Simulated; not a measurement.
## Run report: Ga₁₂CN₁₂O, single-point calculation (part 1 of 2)

The run: single-point calculation of Ga₁₂CN₁₂O (slab, 26 atoms in the cell). Method and program: DFT PBE+D3(BJ), scalar-relativistic, plane waves, PAW, PAW set soft_1, no spin polarisation.

The structure derives from a Materials Project entry. Figures and captions count atoms from 1; the log counts them from 0 in places.

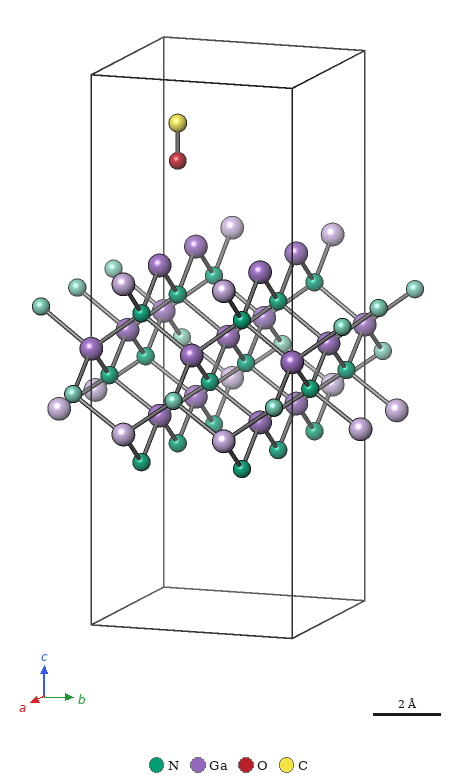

**Figure 1.** The structure (ball-and-stick view of the cell of the calculation, with the vacuum cut short, seen slightly off an axis; neighbours outside the cell are drawn fainter). An atom can appear more than once, as a periodic image.

## Summary

```json
{"quantity": "outcome", "value": "converged"}
{"quantity": "electrons treated", "value": "226"}
{"quantity": "free energy", "value": "−50814.2396 eV"}
{"quantity": "work function, top face", "value": "5.06 eV"}
{"quantity": "work function, bottom face", "value": "8.32 eV"}
{"quantity": "Fermi energy", "value": "−1.553 eV"}
{"quantity": "gap on the k-point mesh", "value": "none (metallic)"}
{"quantity": "work function (upper face)", "value": "5.06 eV"}
{"quantity": "largest force (length of the vector)", "value": "2.114 eV/Å"}
{"quantity": "hardware", "value": "4 threads of Arm Neoverse V2, 24 GiB of memory available, shared host"}
{"quantity": "wall time", "value": "84 s (CPU time 5.2 min)"}
{"quantity": "peak memory", "value": "3.1 GiB"}
```

## Notes

Notes on the run: the exchange-correlation potential is rough where the density is thin.

## Input
```yaml
crystal:
  lattice:
    - [6.3894493824, 0.0, 0.0]
    - [0.0, 6.3894493824, 0.0]
    - [0.0, 0.0, 24.653833299]
  atoms:
    - { symbol: "N", position: [0.0, 0.25, 0.1622465745] }
    - { symbol: "N", position: [0.0, 0.75, 0.1622465745] }
    - { symbol: "N", position: [0.5, 0.25, 0.1622465745] }
    - { symbol: "N", position: [0.5, 0.75, 0.1622465745] }
    - { symbol: Ga, position: [0.25, 0.25, 0.208061184] }
    - { symbol: Ga, position: [0.25, 0.75, 0.208061184] }
    - { symbol: Ga, position: [0.75, 0.25, 0.208061184] }
    - { symbol: Ga, position: [0.75, 0.75, 0.208061184] }
    - { symbol: "N", position: [0.25, 0.0, 0.2538757936] }
    - { symbol: "N", position: [0.25, 0.5, 0.2538757936] }
    - { symbol: "N", position: [0.75, 0.0, 0.2538757936] }
    - { symbol: "N", position: [0.75, 0.5, 0.2538757936] }
    - { symbol: Ga, position: [0.0, 0.0, 0.2981617464] }
    - { symbol: Ga, position: [0.0, 0.5, 0.2981617464] }
    - { symbol: Ga, position: [0.5, 0.0, 0.2981617464] }
    - { symbol: Ga, position: [0.5, 0.5, 0.2981617464] }
    - { symbol: "N", position: [0.0, 0.25, 0.3461561822] }
    - { symbol: "N", position: [0.0, 0.75, 0.3461561822] }
    - { symbol: "N", position: [0.5, 0.25, 0.3461561822] }
    - { symbol: "N", position: [0.5, 0.75, 0.3461561822] }
    - { symbol: Ga, position: [0.25, 0.25, 0.393603428] }
    - { symbol: Ga, position: [0.25, 0.75, 0.393603428] }
    - { symbol: Ga, position: [0.75, 0.25, 0.393603428] }
    - { symbol: Ga, position: [0.75, 0.75, 0.393603428] }
    - { symbol: O, position: [0.5, 0.25, 0.5112321944] }
    - { symbol: C, position: [0.5, 0.25, 0.5578780846] }
basis:
  ecutwfc: 420
kpoints:
  mp_grid: { grid: [4, 4, 1] }
hamiltonian:
  xc: pbe
  pseudopotentials: { kind: paw, paw: { folder: soft_1 } }
  dispersion: d3bj
scf:
  occupations: { method: gaussian, width: 0.05 }
output:
  forces: true
  eigenvalues: true
  write_density: true
  write_potential: true
  elf: true
  volumetric_format: npy
efield:
  axis: 3
  dipole_correction: true
  ramp_width: 0.04
```

Command:
```bash
dft run input.yaml --threads 4 --pin off --max-ram 12288MiB --backend cpu --events-out ev --progress --plain --runs-dir out
```

## Log
```
Engine: dft, aarch64-unknown-linux-gnu
Pseudopotentials: kind: paw
Pseudopotential: N, paw, valence charge 5, recommended cutoff 420 eV (normal), [file]
Pseudopotential: Ga, paw, valence charge 13, recommended cutoff 420 eV (normal), [file]
Pseudopotential: O, paw, valence charge 6, recommended cutoff 420 eV (normal), [file]
Pseudopotential: C, paw, valence charge 4, recommended cutoff 420 eV (normal), [file]
Functional definition: PBE
  parameter kappa = 0.804
  parameter beta = 0.06672455060314922
  exchange = pbe_x(kappa = kappa, mu = beta*pi^2/3)
  correlation = pbe_c(beta = beta)
Crystal: 26 atoms, lattice volume = 1006.494 Å³
Basis set: ecut = 420 eV, 19687 PW (Γ), exchange–correlation on 90×90×360 points (8 copies of the dense FFT grid, shifted against one another)
Bands: 139, of which v1, the nominal top of the filled ones, is band 113 counted from 1 (112 counted from 0)
Symmetry: 4 space group operations
Space group: Pmm2 (ITA 25), of the structure as read, at distance tolerance 1.0e-4 Å
k-points: 9 of 16
Non-local potential: N, projectors of the file, l = 0: 2, l = 1: 2, l = 2: 1
Non-local potential: Ga, projectors of the file, l = 0: 2, l = 1: 2, l = 2: 3, l = 3: 1
Non-local potential: O, projectors of the file, l = 0: 2, l = 1: 2, l = 2: 1
Non-local potential: C, projectors of the file, l = 0: 2, l = 1: 2, l = 2: 1
PAW form: soft (Blöchl's): semilocal exchange-correlation on the pseudo side does not see the compensation charge
PAW one-centre angular grid: N, 110 points (default); XC on 64 Gauss nodes
PAW one-centre angular grid: Ga, 590 points (default); XC on 64 Gauss nodes
PAW one-centre angular grid: O, 110 points (default); XC on 64 Gauss nodes
PAW one-centre angular grid: C, 110 points (default); XC on 64 Gauss nodes
Initial wavefunctions: pseudopotential atomic-orbital guess
Functional: x = pbe(κ = 0.804, μ = 0.2195149727645171), c = pbe(β = 0.06672455060314922)
SCF iter   1: F=—  HF=-50843.216104 eV  |F-HF|=—  |Δ(HF+E_count)|=         —  Δρ=9.51e-2  dr2=3.59e2  ethr=3.10e-3  p=0.000 e·Å  D=2.25e-6 V/Å  ΔV_dip=-0.00 eV  dr2_dipole=1.08e2  V_vac-E_F(+/−)=8.38/8.38 eV  ⟨swp⟩=6.8  Hψ=4969  notcnv=0  defer=92
efield: sawtooth ramp at fractional position 0.8401 (placed from the atoms, in the widest stretch of the axis that holds none; the zero of the levels goes with the place), width 0.0400; the density the first Hamiltonian is built on has a dipole p = 0.000 e·Å; the dipole correction subtracts the counter field D = 2.25e-6 V/Å, which shifts the + side's vacuum level by -0.00 eV against the − side's; the planar-averaged density in the ramp window peaks in size at 3.9e-6 e/Å³
preconditioner: auto → LDOS  [metal: Δε(μ)=0.041 eV  Ē_g=14.548 eV  σ=0.050 eV  W_gap=0.42  n_scr=156 (ndim 8)  ℏωp=17.6 eV  f_vac=0.603  D(μ)=3.54/eV (n_scr^D=6)  β→1.0]
SCF iter   2: F=—  HF=-51007.613266 eV  |F-HF|=—  |Δ(HF+E_count)|=    1.64e2  Δρ=2.04e-1  dr2=5.94e3  ethr=3.10e-3  p=3.546 e·Å  D=6.37e-1 V/Å  ΔV_dip=-15.72 eV  dr2_dipole=5.25e3  V_vac-E_F(+/−)=-2.84/12.88 eV  ⟨swp⟩=19.7  Hψ=9234  notcnv=0  defer=176  recentre
SCF iter   3: F=—  HF=-50819.927060 eV  |F-HF|=—  |Δ(HF+E_count)|=    1.88e2  Δρ=4.79e-2  dr2=2.70e1  ethr=3.10e-3  p=0.392 e·Å  D=7.05e-2 V/Å  ΔV_dip=-1.74 eV  dr2_dipole=8.43e-1  V_vac-E_F(+/−)=6.86/8.59 eV  ⟨swp⟩=7.1  Hψ=6325  notcnv=0  defer=168
SCF iter   4: F=—  HF=-50816.344557 eV  |F-HF|=—  |Δ(HF+E_count)|=    3.58e0  Δρ=2.31e-2  dr2=1.41e1  ethr=3.10e-3  p=-0.620 e·Å  D=-1.11e-1 V/Å  ΔV_dip=2.75 eV  dr2_dipole=6.49e-2  V_vac-E_F(+/−)=11.38/8.65 eV  ⟨swp⟩=4.3  Hψ=2532  notcnv=0  defer=173
SCF iter   5: F=—  HF=-50815.596876 eV  |F-HF|=—  |Δ(HF+E_count)|=   7.48e-1  Δρ=1.29e-2  dr2=4.62e0  ethr=3.10e-3  p=-0.793 e·Å  D=-1.42e-1 V/Å  ΔV_dip=3.51 eV  dr2_dipole=1.08e0  V_vac-E_F(+/−)=12.06/8.57 eV  ⟨swp⟩=2.1  Hψ=2526  notcnv=0  defer=169
SCF iter   6: F=—  HF=-50815.351051 eV  |F-HF|=—  |Δ(HF+E_count)|=   2.46e-1  Δρ=6.69e-3  dr2=2.07e0  ethr=2.04e-3  p=-0.965 e·Å  D=-1.73e-1 V/Å  ΔV_dip=4.28 eV  dr2_dipole=1.16e0  V_vac-E_F(+/−)=12.74/8.49 eV  ⟨swp⟩=2.8  Hψ=2188  notcnv=0  defer=169
SCF iter   7: F=—  HF=-50815.070778 eV  |F-HF|=—  |Δ(HF+E_count)|=   2.80e-1  Δρ=2.68e-3  dr2=1.12e0  ethr=9.17e-4  p=-0.783 e·Å  D=-1.41e-1 V/Å  ΔV_dip=3.47 eV  dr2_dipole=7.21e-1  V_vac-E_F(+/−)=11.94/8.50 eV  ⟨swp⟩=3.1  Hψ=2494  notcnv=0  defer=165
SCF iter   8: F=—  HF=-50814.666240 eV  |F-HF|=—  |Δ(HF+E_count)|=   4.05e-1  Δρ=2.80e-3  dr2=6.12e-1  ethr=4.94e-4  p=-0.315 e·Å  D=-5.66e-2 V/Å  ΔV_dip=1.40 eV  dr2_dipole=2.78e-1  V_vac-E_F(+/−)=9.83/8.45 eV  ⟨swp⟩=2.4  Hψ=1516  notcnv=0  defer=168
SCF iter   9: F=—  HF=-50814.382090 eV  |F-HF|=—  |Δ(HF+E_count)|=   2.84e-1  Δρ=2.48e-3  dr2=2.34e-1  ethr=2.71e-4  p=0.142 e·Å  D=2.56e-2 V/Å  ΔV_dip=-0.63 eV  dr2_dipole=1.73e-1  V_vac-E_F(+/−)=7.76/8.40 eV  ⟨swp⟩=3.4  Hψ=1968  notcnv=0  defer=171
SCF iter  10: F=—  HF=-50814.246754 eV  |F-HF|=—  |Δ(HF+E_count)|=   1.35e-1  Δρ=2.17e-3  dr2=9.66e-2  ethr=1.04e-4  p=0.698 e·Å  D=1.25e-1 V/Å  ΔV_dip=-3.09 eV  dr2_dipole=1.33e-2  V_vac-E_F(+/−)=5.24/8.33 eV  ⟨swp⟩=4.7  Hψ=2783  notcnv=0  defer=162
SCF iter  11: F=—  HF=-50814.240389 eV  |F-HF|=—  |Δ(HF+E_count)|=   6.37e-3  Δρ=6.77e-4  dr2=4.22e-3  ethr=4.28e-5  p=0.727 e·Å  D=1.31e-1 V/Å  ΔV_dip=-3.22 eV  dr2_dipole=2.78e-4  V_vac-E_F(+/−)=5.10/8.32 eV  ⟨swp⟩=2.0  Hψ=2347  notcnv=0  defer=162
SCF iter  12: F=—  HF=-50814.239676 eV  |F-HF|=—  |Δ(HF+E_count)|=   7.13e-4  Δρ=3.62e-4  dr2=2.23e-3  ethr=1.87e-6  p=0.735 e·Å  D=1.32e-1 V/Å  ΔV_dip=-3.26 eV  dr2_dipole=3.21e-4  V_vac-E_F(+/−)=5.06/8.32 eV  ⟨swp⟩=2.2  Hψ=2077  notcnv=0  defer=162
SCF iter  13: F=—  HF=-50814.239656 eV  |F-HF|=—  |Δ(HF+E_count)|=   2.00e-5  Δρ=2.21e-4  dr2=6.92e-4  ethr=9.87e-7  p=0.735 e·Å  D=1.32e-1 V/Å  ΔV_dip=-3.26 eV  dr2_dipole=2.18e-5  V_vac-E_F(+/−)=5.06/8.32 eV  ⟨swp⟩=2.3  Hψ=1755  notcnv=0  defer=162
SCF iter  14: F=—  HF=-50814.239660 eV  |F-HF|=—  |Δ(HF+E_count)|=   4.09e-6  Δρ=7.63e-5  dr2=1.07e-4  ethr=3.06e-7  p=0.734 e·Å  D=1.32e-1 V/Å  ΔV_dip=-3.25 eV  dr2_dipole=2.17e-5  V_vac-E_F(+/−)=5.07/8.32 eV  ⟨swp⟩=3.6  Hψ=2440  notcnv=0  defer=162
SCF iter  15: F=—  HF=-50814.239689 eV  |F-HF|=—  |Δ(HF+E_count)|=   2.89e-5  Δρ=5.20e-5  dr2=3.40e-5  ethr=4.72e-8  p=0.735 e·Å  D=1.32e-1 V/Å  ΔV_dip=-3.26 eV  dr2_dipole=1.07e-6  V_vac-E_F(+/−)=5.06/8.32 eV  ⟨swp⟩=2.1  Hψ=2118  notcnv=0  defer=162
SCF iter  16: F=—  HF=-50814.239583 eV  |F-HF|=—  |Δ(HF+E_count)|=   1.06e-4  Δρ=2.12e-5  dr2=7.79e-6  ethr=1.51e-8  p=0.735 e·Å  D=1.32e-1 V/Å  ΔV_dip=-3.26 eV  dr2_dipole=6.00e-7  V_vac-E_F(+/−)=5.06/8.32 eV  ⟨swp⟩=2.1  Hψ=1986  notcnv=0  defer=162
SCF iter  17: F=—  HF=-50814.239587 eV  |F-HF|=—  |Δ(HF+E_count)|=   3.31e-6  Δρ=1.27e-5  dr2=2.81e-6  ethr=3.45e-9  p=0.736 e·Å  D=1.32e-1 V/Å  ΔV_dip=-3.26 eV  dr2_dipole=1.54e-8  V_vac-E_F(+/−)=5.06/8.32 eV  ⟨swp⟩=2.3  Hψ=2120  notcnv=0  defer=162
SCF iter  18: F=—  HF=-50814.239588 eV  |F-HF|=—  |Δ(HF+E_count)|=   1.28e-6  Δρ=6.38e-6  dr2=9.31e-7  ethr=1.24e-9  p=0.736 e·Å  D=1.32e-1 V/Å  ΔV_dip=-3.26 eV  dr2_dipole=9.86e-9  V_vac-E_F(+/−)=5.06/8.32 eV  ⟨swp⟩=2.1  Hψ=2100  notcnv=0  defer=162
SCF iter  19: F=—  HF=-50814.239589 eV  |F-HF|=—  |Δ(HF+E_count)|=   7.48e-7  Δρ=3.14e-6  dr2=2.60e-7  ethr=4.12e-10  p=0.736 e·Å  D=1.32e-1 V/Å  ΔV_dip=-3.26 eV  dr2_dipole=5.19e-10  V_vac-E_F(+/−)=5.06/8.32 eV  ⟨swp⟩=2.0  Hψ=2106  notcnv=0  defer=162
SCF iter  20: F=-50814.239589 eV  HF=-50814.239589 eV  |F-HF|=1.36e-7  |Δ(HF+E_count)|=   7.16e-8  Δρ=1.90e-6  dr2=6.42e-8  ethr=4.42e-11  p=0.736 e·Å  D=1.32e-1 V/Å  ΔV_dip=-3.26 eV  dr2_dipole=5.60e-10  V_vac-E_F(+/−)=5.06/8.32 eV  ⟨swp⟩=27.7  Hψ=12659  notcnv=0
SCF 1 converged in 20 iterations: F = -50814.239589 eV  dr2 = 6.42e-8
  greatest PAW one-centre occupation: 0.995 electrons in one spin orbital (limit 2), on the Ga atom at site 13 (counted from 0), in its partial waves of l = 2
```

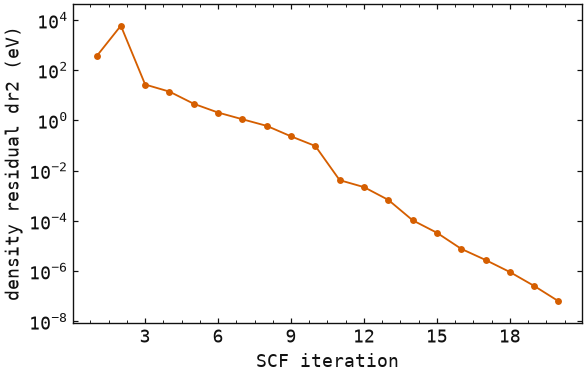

**Figure 2.** Convergence of the self-consistent field: density residual dr2 against the SCF iteration. The residual comes down, with one marked jump up, by a factor of about 15, at step 2.

```
WARN: The output density's exchange-correlation potential varies sharply where the density is thin. Do not read a vacuum level from v_tot or v_xc, or from such a field of the output density. On a cell that repeats whose density bears no net charge and no dipole along the vacuum's axis use v_es (v_loc + v_h of the components); under efield.dipole_correction with no amplitude use v_es + v_field, which holds any external_charges[].barrier, or the levels of the report's work_function block, which leave it out; under a non-zero efield.amplitude the vacuum is tilted and has no level; on a cell that repeats and bears such a dipole with no correction it is tilted too, and efield.dipole_correction with no amplitude gives each side of its ramp a level where efield: is served; in a cell that repeats whose density bears a net charge (total_charge, or a fill off its count) it is curved and has none; of a slab under crystal.periodic whose density bears no net charge use v_es, which has a level on each side, short of where the two are joined; of another it falls or rises all the way out and has none; of a slab beside external_charges read slab_vacuum_level instead, which it has where they leave it neutral. The grid or the basis barely resolves most such structure, and the values can differ between equally converged runs; as a rule a tighter scf.convergence.dr2_threshold does not remove it. Where the density itself ripples (under the LDA too) a higher basis.ecutwfc lessens it. The files hold the spikes' plane waves up to the density's cutoff. Files: v_tot_of_output_density and the like, and their columns of v_z.tsv (output.write_potential); v_xc_of_output_density and the like, and their columns of v_comp_z.tsv (output.write_potential_components). Measured: with its Gaussian average of σ = 0.25 Å subtracted twice, the exchange-correlation potential is over 0.1 eV at 1593 of the grid points where the equally averaged density (valence and model cores) is under 1e-3 e/Å³, and 0.735 eV at the most among them, at an averaged density of 1.6e-4 e/Å³. The input density's (outcome.potential() and, of a run that writes arrays, v_tot and v_xc) is over 0.1 eV, so measured, at 1639 points of its own thin density, 0.739 eV at the most. See output.write_potential in the manual, Limitations
SCF converged after 20 iterations
Free energy (F): -50814.239589 eV
Harris-Foulkes:  -50814.239589 eV  (|F-HF|=1.36e-7)
Internal energy: -50814.211532 eV  (E = F + TS)
E sigma→0 (E₀):  -50814.225560 eV
Entropy (-TS):   -0.028057 eV (-1.079 meV/atom)
Fermi energy:    -1.553003 eV
Dipole field:    D = 0.132295 V/Å  (p = 0.735854 e·Å, saw-weighted, corrected)
Work function:   Φ+ = 5.0626 eV   Φ− = 8.3242 eV
Levels:          The Fermi level and band energies are counted from a zero that moves with the ramp; work functions are not
--- Per-component energies (eV) ---
  E_band       = -2668.165619
  E_kinetic    = 3082.156113
  E_local      = -240079.763495  (includes V_loc(G=0)·N_el)
  E_nonlocal   = -592.578538
  E_hartree    = 120888.681680
  E_xc         = -1564.343484
  E_vxc        = -1688.320718  (∫ρ·V_xc dr)
  E_paw        = -25715.580018  (= ΣΔE_a)
  E_vpaw       = -5212.968654  (= ΣTr[D̂ρ^β])
  E_aug_tail   = 0.009218  (compensation charges beyond the density's cutoff)
  E_efield     = 0.048675  (sawtooth field / dipole correction)
  E_vefield    = 45.885306  (∫n·V_field dr)
  E_ewald      = 93171.418702
  E_disp       = -4.260384  (pairwise vdW)
  E_smearing   = -0.028057  (= −TS)
  E_closure    = 0.000000  (closes the sum)
  Σ components = -50814.239589   (vs F -50814.239589, Δ=0.00e0)
```
